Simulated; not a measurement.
# V_O in CaZnC₂O₆: formation energy and charge states

An O vacancy (V_O) in CaZnC₂O₆ (R3̄), in a supercell of 80 atoms. The energies are r²SCAN results of an electronic-structure code, at geometries from PBEsol. Formation energies are given with chemical potentials of the pure elements. For O this is the O-rich limit, where the defect costs the most; other conditions shift all charge states alike. The solid line is the lowest formation energy, dotted lines continue each charge state, and the slope is the charge.

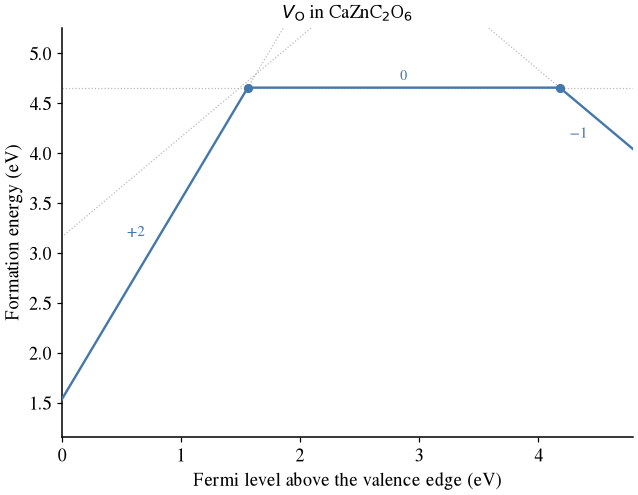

From the valence edge to the conduction edge the lowest charge state goes +2 → 0 → −1. The transition levels are ε(+2/0) = 1.56 eV and ε(0/−1) = 4.18 eV, counted from the valence edge. +1 is never the lowest state: the defect goes from +2 straight to 0, which is called negative-U behaviour.

Charge states from +2 to −1 were run. The corrections for finite cell size reach 0.54 eV. The gap is 4.80 eV in r²SCAN, as a rule still less than the measured one. The host's structure is taken as given; whether CaZnC₂O₆ has it at room conditions isn't tested.

Values given without a source come from calculations.

Wall times in the study that this comes from, which may hold more runs than are used here, all on 4 threads of Intel Xeon Platinum 8259CL at 2.50GHz (Skylake/Cascade Lake), shared host:

| run | level | formula | atoms | charge | k-mesh | cutoff | wall time |
| --- | --- | --- | --- | --- | --- | --- | --- |
| SCF and fields at the nuclei | r2SCAN, spin-polarised | Ca8Zn8C16O47 | 79 | -1 | 1×1×1 | 500 eV | 2.6 min |
| SCF | r2SCAN | Ca8Zn8C16O47 | 79 | 0 | 1×1×1 | 500 eV | 56 s |
| SCF and fields at the nuclei | r2SCAN, spin-polarised | Ca8Zn8C16O47 | 79 | +1 | 1×1×1 | 500 eV | 2.6 min |
| SCF | r2SCAN | Ca8Zn8C16O47 | 79 | +2 | 1×1×1 | 500 eV | 64 s |
| SCF and bands | r2SCAN | CaZnC2O6 | 10 | 0 | 2×2×2 | 500 eV | 18 s |
| place-levels (post-processing) | r2SCAN | Ca8Zn8C16O47 | 79 | 0 | – | – | 0.42 s |

Each time is that of one step. Some steps read the files of earlier runs, which need not all be listed here.
